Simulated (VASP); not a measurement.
# The band structure of Bi₂Pd, by element

Urvantsevite (Bi₂Pd), tetragonal, space group I4/mmm (No. 139), with a = 3.317 Å and c = 12.808 Å. Computed with r²SCAN in VASP (9 × 9 × 9 k-points). The size of the dots shows how much of each state lies on each element, as shares of the weight projected on atoms.

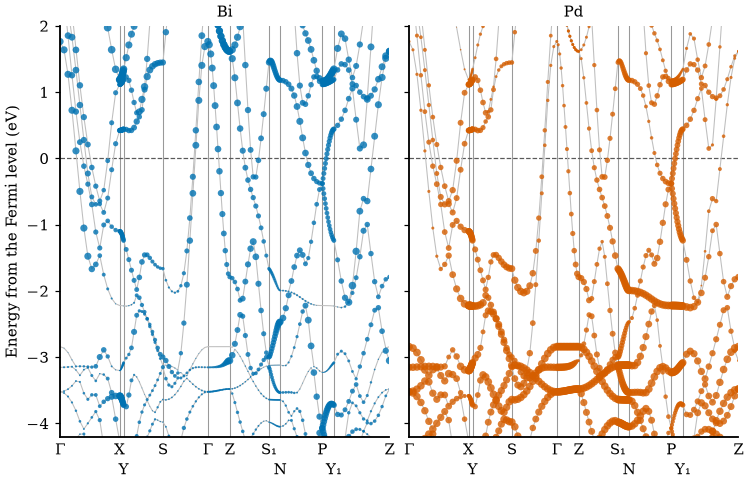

Within 0.3 eV of the Fermi level the states on these lines have 56 % of their weight on Bi and 44 % on Pd. The run leaves out spin–orbit coupling, which for Bi splits and shifts bands noticeably.

Run time: 7.7 min on 4 MPI ranks of AMD EPYC 7R13 (Zen 3), shared host (VASP, SCF and bands, r2SCAN, Bi2Pd, 3 atoms, k-mesh 9×9×9, cutoff 400 eV).
